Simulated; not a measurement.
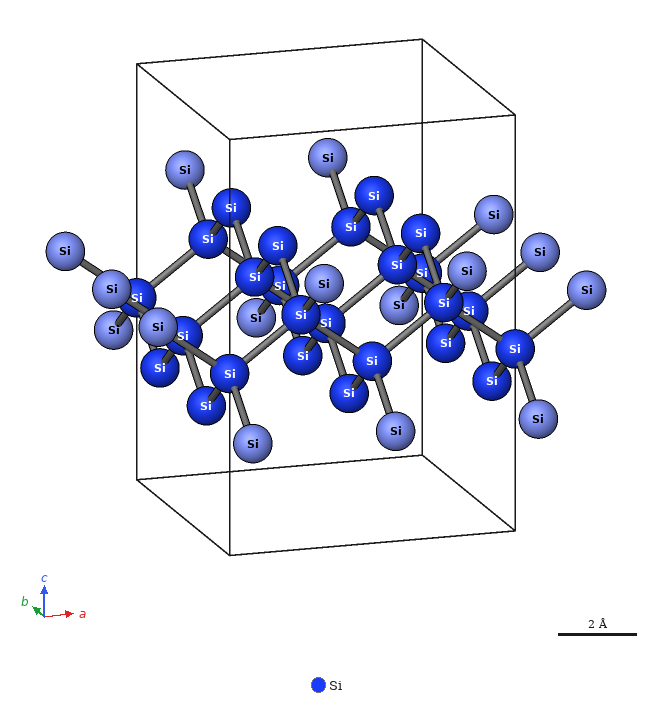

Figure 1. The input geometry (ball-and-stick view of the cell of the calculation, with the vacuum cut short, seen slightly off an axis; neighbours outside the cell are drawn fainter). An atom can appear more than once, as a periodic image. Near neighbours in the periodic cell (some may lie outside the picture): Si has 2 Si at 2.35 to 2.37 Å; Si has 4 Si at 2.35 to 2.39 Å.

**Single-point calculation of Si**

Si (slab, 16 atoms in the cell), computed with DFT PBE, scalar-relativistic, plane waves, PAW, PAW set soft_1, no spin polarisation.

The structure derives from an entry of the Crystallography Open Database. Figures and captions count atoms from 1; the log counts them from 0 in places.

### What the program printed
```
Engine: dft, x86_64-unknown-linux-gnu
Pseudopotentials: kind: paw
Pseudopotential: Si, paw, valence charge 4, recommended cutoff 420 eV (normal), [file]
Functional definition: PBE
  parameter kappa = 0.804
  parameter beta = 0.06672455060314922
  exchange = pbe_x(kappa = kappa, mu = beta*pi^2/3)
  correlation = pbe_c(beta = beta)
Crystal: 16 atoms, lattice volume = 1322.961 Å³
Basis set: ecut = 420 eV, 25797 PW (Γ), exchange–correlation on 108×108×300 points (8 copies of the dense FFT grid, shifted against one another)
Bands: 48, of which v1, the nominal top of the filled ones, is band 32 counted from 1 (31 counted from 0)
Symmetry: 16 space group operations
Space group: Pmm2 (ITA 25), of the structure as read, at distance tolerance 1.1e-4 Å
k-points: 9 of 16
Non-local potential: Si, projectors of the file, l = 0: 2, l = 1: 2, l = 2: 1
PAW form: soft (Blöchl's): semilocal exchange-correlation on the pseudo side does not see the compensation charge
PAW one-centre angular grid: Si, 110 points (default); XC on 64 Gauss nodes
Initial density: superposition of atomic densities (neutral atoms: chi_scale 0, normalization atom)
Initial wavefunctions: pseudopotential atomic-orbital guess
Functional: x = pbe(κ = 0.804, μ = 0.2195149727645171), c = pbe(β = 0.06672455060314922)
SCF iter   1: F=—  HF=-10160.320334 eV  |F-HF|=—  |Δ(HF+E_count)|=         —  Δρ=1.98e-2  dr2=8.51e0  ethr=3.10e-3  p=0.000 e·Å  D=3.29e-9 V/Å  ΔV_dip=-0.00 eV  dr2_dipole=2.40e-4  V_vac-E_F(+/−)=6.15/6.15 eV  ⟨swp⟩=10.2  Hψ=2714  notcnv=0  defer=16
efield: sawtooth ramp at fractional position 0.7539 (placed from the atoms, in the widest stretch of the axis that holds none; the zero of the levels goes with the place), width 0.0400; the density the first Hamiltonian is built on has a dipole p = 0.000 e·Å; the dipole correction subtracts the counter field D = 3.29e-9 V/Å, which shifts the + side's vacuum level by -0.00 eV against the − side's; the planar-averaged density in the ramp window peaks in size at 7.7e-9 e/Å³
preconditioner: auto → LDOS  [metal: Δε(μ)=0.003 eV  Ē_g=6.707 eV  σ=0.050 eV  W_gap=0.03  n_scr=94 (ndim 8)  ℏωp=8.2 eV  f_vac=0.600  D(μ)=18.58/eV (n_scr^D=74)  β→1.0]
SCF iter   2: F=—  HF=-10158.517116 eV  |F-HF|=—  |Δ(HF+E_count)|=    1.80e0  Δρ=5.37e-3  dr2=1.67e0  ethr=3.10e-3  p=-0.001 e·Å  D=-1.60e-4 V/Å  ΔV_dip=0.00 eV  dr2_dipole=6.35e-5  V_vac-E_F(+/−)=5.66/5.66 eV  ⟨swp⟩=3.0  Hψ=958  notcnv=0  defer=80
SCF iter   3: F=—  HF=-10158.292752 eV  |F-HF|=—  |Δ(HF+E_count)|=   2.24e-1  Δρ=1.71e-3  dr2=7.48e-2  ethr=2.60e-3  p=0.001 e·Å  D=1.92e-4 V/Å  ΔV_dip=-0.00 eV  dr2_dipole=5.52e-5  V_vac-E_F(+/−)=5.36/5.36 eV  ⟨swp⟩=3.1  Hψ=642  notcnv=0  defer=80
SCF iter   4: F=—  HF=-10158.278498 eV  |F-HF|=—  |Δ(HF+E_count)|=   1.43e-2  Δρ=5.88e-4  dr2=8.52e-3  ethr=1.17e-4  p=0.003 e·Å  D=4.74e-4 V/Å  ΔV_dip=-0.01 eV  dr2_dipole=9.56e-5  V_vac-E_F(+/−)=5.27/5.28 eV  ⟨swp⟩=3.4  Hψ=950  notcnv=0  defer=80
SCF iter   5: F=—  HF=-10158.277430 eV  |F-HF|=—  |Δ(HF+E_count)|=   1.07e-3  Δρ=1.04e-4  dr2=3.58e-4  ethr=1.33e-5  p=0.002 e·Å  D=3.03e-4 V/Å  ΔV_dip=-0.01 eV  dr2_dipole=5.04e-5  V_vac-E_F(+/−)=5.28/5.29 eV  ⟨swp⟩=2.0  Hψ=605  notcnv=0  defer=80
SCF iter   6: F=—  HF=-10158.277573 eV  |F-HF|=—  |Δ(HF+E_count)|=   1.43e-4  Δρ=3.19e-5  dr2=2.96e-5  ethr=5.60e-7  p=0.003 e·Å  D=4.67e-4 V/Å  ΔV_dip=-0.01 eV  dr2_dipole=2.62e-6  V_vac-E_F(+/−)=5.28/5.29 eV  ⟨swp⟩=2.0  Hψ=633  notcnv=0  defer=80
SCF iter   7: F=—  HF=-10158.277630 eV  |F-HF|=—  |Δ(HF+E_count)|=   5.69e-5  Δρ=1.05e-5  dr2=6.07e-6  ethr=4.62e-8  p=0.003 e·Å  D=4.22e-4 V/Å  ΔV_dip=-0.01 eV  dr2_dipole=1.39e-6  V_vac-E_F(+/−)=5.27/5.28 eV  ⟨swp⟩=2.6  Hψ=676  notcnv=0  defer=80
SCF iter   8: F=-10158.277632 eV  HF=-10158.277632 eV  |F-HF|=1.13e-7  |Δ(HF+E_count)|=   1.68e-6  Δρ=1.81e-6  dr2=5.85e-8  ethr=1.56e-10  p=0.003 e·Å  D=4.44e-4 V/Å  ΔV_dip=-0.01 eV  dr2_dipole=1.84e-9  V_vac-E_F(+/−)=5.27/5.28 eV  ⟨swp⟩=20.1  Hψ=3359  notcnv=0
SCF 1 converged in 8 iterations: F = -10158.277632 eV  dr2 = 5.85e-8
  greatest PAW one-centre occupation: 0.697 electrons in one spin orbital (limit 2), on the Si atom at site 3 (counted from 0), in its partial waves of l = 0
```

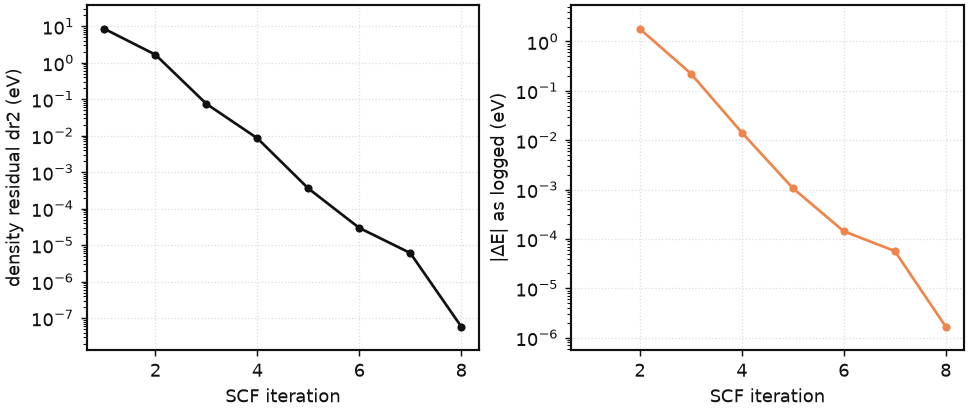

Figure 2. Convergence of the self-consistent field: density residual dr2 and size of the energy change against the SCF iteration. The residual falls at every step.

```
SCF converged after 8 iterations
Free energy (F): -10158.277632 eV
Harris-Foulkes:  -10158.277632 eV  (|F-HF|=1.13e-7)
Internal energy: -10158.267590 eV  (E = F + TS)
E sigma→0 (E₀):  -10158.272611 eV
Entropy (-TS):   -0.010042 eV (-0.628 meV/atom)
Fermi energy:    -2.492295 eV
Dipole field:    D = 0.000422 V/Å  (p = 0.003084 e·Å, saw-weighted, corrected)
Work function:   Φ+ = 5.2743 eV   Φ− = 5.2836 eV
Levels:          The Fermi level and band energies are counted from a zero that moves with the ramp; work functions are not
--- Per-component energies (eV) ---
  E_band       = -431.752961
  E_kinetic    = 609.934932
  E_local      = -13107.080529  (includes V_loc(G=0)·N_el)
  E_nonlocal   = 363.836147
  E_hartree    = 6227.150638
  E_xc         = -882.313790
  E_vxc        = -734.300347  (∫ρ·V_xc dr)
  E_paw        = -8177.761880  (= ΣΔE_a)
  E_vpaw       = -18.446316  (= ΣTr[D̂ρ^β])
  E_aug_tail   = 0.000669  (compensation charges beyond the density's cutoff)
  E_efield     = 0.000001  (sawtooth field / dipole correction)
  E_vefield    = -0.000177  (∫n·V_field dr)
  E_ewald      = 4807.966221
  E_smearing   = -0.010042  (= −TS)
  E_closure    = 0.000000  (closes the sum)
  Σ components = -10158.277632   (vs F -10158.277632, Δ=0.00e0)
--- Forces (eV/Å), atoms counted from 1 ---
  atom   1  Si     0.00000000    -0.00000000     0.16905605
  atom   2  Si     0.00000000     0.00000000     0.16905605
  atom   3  Si     0.00000000     0.00000000     0.16905605
  atom   4  Si     0.00000000    -0.00000000     0.16905605
  atom   5  Si    -0.00000000    -0.00000000    -0.23702126
  atom   6  Si     0.00000000    -0.00000000    -0.23702126
  atom   7  Si    -0.00000000     0.00000000    -0.23702126
  atom   8  Si    -0.00000000     0.00000000    -0.23702126
  atom   9  Si     0.00000000    -0.00000000     0.07644579
  atom  10  Si    -0.00000000    -0.00000000     0.07644579
  atom  11  Si     0.00000000    -0.00000000     0.07644579
  atom  12  Si     0.00000000    -0.00000000     0.07644579
  atom  13  Si     0.00000000     0.00000000    -0.00844637
  atom  14  Si    -0.00000000     0.00000000    -0.00844637
  atom  15  Si    -0.00000000     0.00000000    -0.00844637
  atom  16  Si    -0.00000000     0.00000000    -0.00844637
  max |Σ_I F_I| component: 1.37e-4 eV/Å
--- Band table (eV; the first three rows and the last of 9) ---
  k-point 0: bands = ["-13.2956", "-11.8964", "-11.6985", "-11.6328", "-11.1489", "-10.0558", "-9.9301", "-9.8840", "-9.2945", "-9.1341", "-9.0662", "-8.3404", "-7.9014", "-7.5661", "-7.5365", "-5.3989", "-5.3885", "-4.6919", "-4.4396", "-4.3644", "-4.2445", "-4.1326", "-3.9087", "-3.8792", "-3.7467", "-3.7132", "-3.4588", "-3.4520", "-3.3451", "-3.0585", "-2.5178", "-2.3785", "-2.3750", "-2.1023", "-1.7094", "-1.6992", "-1.1915", "-0.7424", "-0.5551", "-0.3538", "-0.0288", "0.1799", "0.2114", "0.2482", "0.2807", "0.3576", "0.4144", "0.7593"]
  k-point 1: bands = ["-13.1677", "-12.2575", "-11.5615", "-11.4963", "-11.0067", "-10.5147", "-10.4562", "-9.9110", "-9.5234", "-8.4307", "-8.3861", "-8.0296", "-7.5476", "-7.5226", "-7.4730", "-5.5698", "-5.5536", "-5.2709", "-5.0517", "-4.6652", "-4.4943", "-4.4452", "-4.1552", "-3.6110", "-3.5512", "-3.4451", "-3.4247", "-3.3437", "-3.2940", "-3.2673", "-2.7564", "-2.6597", "-2.6543", "-2.0380", "-1.8755", "-1.8640", "-1.0683", "-0.4984", "-0.1865", "-0.1189", "0.0285", "0.2604", "0.6582", "0.7328", "0.7688", "1.3224", "1.3644", "1.3863"]
  k-point 2: bands = ["-12.7976", "-12.7976", "-11.1567", "-11.1567", "-11.0934", "-11.0934", "-10.5850", "-10.5850", "-8.6063", "-8.6063", "-7.6903", "-7.6903", "-7.6887", "-7.6887", "-6.0752", "-6.0752", "-5.5306", "-5.5306", "-5.4254", "-5.4254", "-5.3782", "-5.3782", "-3.9121", "-3.9121", "-3.1615", "-3.1615", "-3.1291", "-3.1291", "-3.1264", "-3.1264", "-2.5922", "-2.5922", "-2.4704", "-2.4704", "-2.4521", "-2.4521", "-0.7107", "-0.7107", "-0.1886", "-0.1886", "0.3308", "0.3308", "1.0001", "1.0001", "1.5131", "1.5131", "1.5600", "1.5600"]
  k-point 8: bands = ["-12.3146", "-12.3146", "-12.3146", "-12.3146", "-10.4995", "-10.4995", "-10.4995", "-10.4995", "-8.2722", "-8.2722", "-8.2722", "-8.2722", "-6.5810", "-6.5810", "-6.5810", "-6.5810", "-5.3908", "-5.3908", "-5.3908", "-5.3908", "-5.3176", "-5.3176", "-5.3176", "-5.3176", "-3.0290", "-3.0290", "-3.0290", "-3.0290", "-2.7805", "-2.7805", "-2.7805", "-2.7805", "-1.8936", "-1.8936", "-1.8936", "-1.8936", "-1.5420", "-1.5420", "-1.5420", "-1.5420", "1.5039", "1.5039", "1.5039", "1.5039", "2.0285", "2.0285", "2.0285", "2.0285"]
```

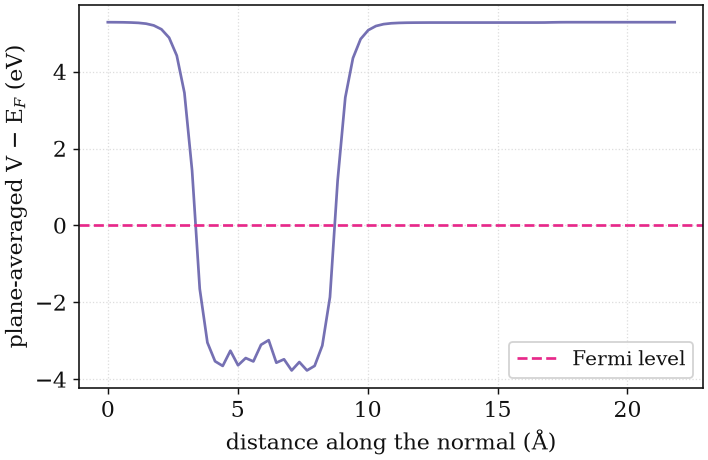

Figure 3. Plane average of the electrostatic potential energy of an electron across the cell, from the Fermi level. The vacuum level lies 5.27 eV above the Fermi level.

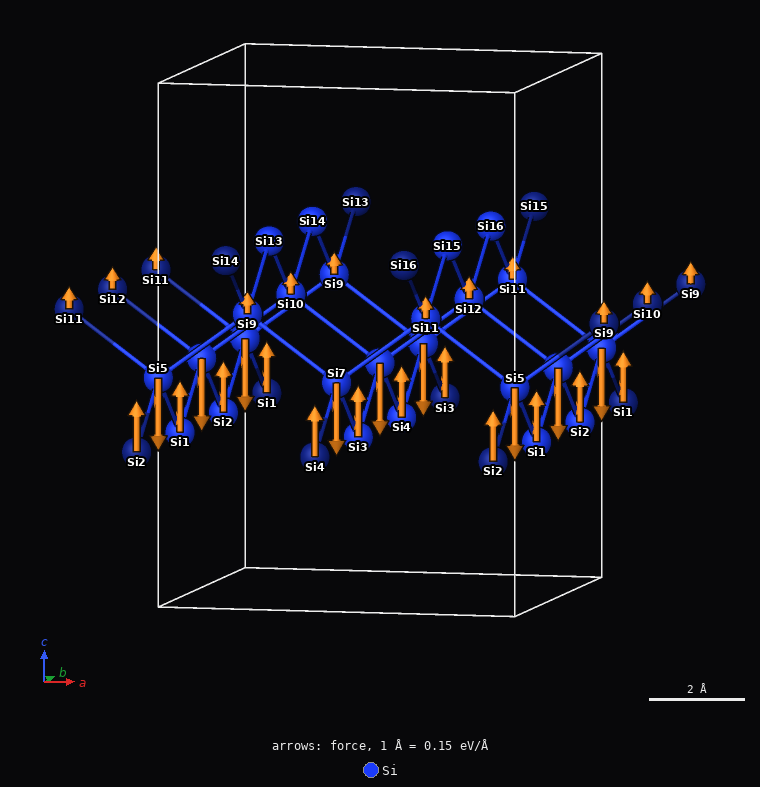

Figure 4. Forces on the atoms as orange arrows (ball-and-stick view of the cell of the calculation, with the vacuum cut short, seen slightly off an axis; neighbours outside the cell are drawn fainter; atoms are numbered from 1 in the order of the input); the smallest are left out. The largest act on Si5, Si6, Si7, Si8 (0.24 eV/Å); Si1, Si2, Si3, Si4 (0.17 eV/Å); Si9, Si10, Si11, Si12 (0.08 eV/Å). The geometry is not a stationary point of this energy.

The run was set up as follows.

### Input file
```yaml
crystal:
  lattice:
    - [7.7350711403, 0.0, 0.0]
    - [0.0, 7.7350711403, 0.0]
    - [0.0, 0.0, 22.1115149602]
  atoms:
    - { symbol: Si, position: [0.0, 0.25, 0.1809012185] }
    - { symbol: Si, position: [0.0, 0.75, 0.1809012185] }
    - { symbol: Si, position: [0.5, 0.25, 0.1809012185] }
    - { symbol: Si, position: [0.5, 0.75, 0.1809012185] }
    - { symbol: Si, position: [0.0, 0.0, 0.2427414098] }
    - { symbol: Si, position: [0.0, 0.5, 0.2427414098] }
    - { symbol: Si, position: [0.5, 0.0, 0.2427414098] }
    - { symbol: Si, position: [0.5, 0.5, 0.2427414098] }
    - { symbol: Si, position: [0.25, 0.0, 0.306198533] }
    - { symbol: Si, position: [0.25, 0.5, 0.306198533] }
    - { symbol: Si, position: [0.75, 0.0, 0.306198533] }
    - { symbol: Si, position: [0.75, 0.5, 0.306198533] }
    - { symbol: Si, position: [0.25, 0.25, 0.3668457351] }
    - { symbol: Si, position: [0.25, 0.75, 0.3668457351] }
    - { symbol: Si, position: [0.75, 0.25, 0.3668457351] }
    - { symbol: Si, position: [0.75, 0.75, 0.3668457351] }
basis:
  ecutwfc: 420
kpoints:
  mp_grid: { grid: [4, 4, 1] }
hamiltonian:
  xc: pbe
  pseudopotentials: { kind: paw, paw: { folder: soft_1 } }
scf:
  occupations: { method: gaussian, width: 0.05 }
output:
  forces: true
  eigenvalues: true
efield:
  axis: 3
  dipole_correction: true
  ramp_width: 0.04
```

Launched with:
```bash
dft run input.yaml --threads 1 --pin off --max-ram 3072MiB --backend cpu --events-out ev --progress --plain --runs-dir out
```

### Summary

```tsv
quantity	value
outcome	converged
electrons treated	64
free energy	−10158.2776 eV
work function, top face	5.27 eV
work function, bottom face	5.28 eV
Fermi energy	−2.492 eV
gap on the k-point mesh	none (metallic)
work function (upper face)	5.27 eV
largest force (length of the vector)	0.237 eV/Å
hardware	1 thread of Intel Xeon @ 2.50GHz (Skylake/Cascade Lake), 32 GiB of memory available, shared host
wall time	42 s
peak memory	1.1 GiB
```
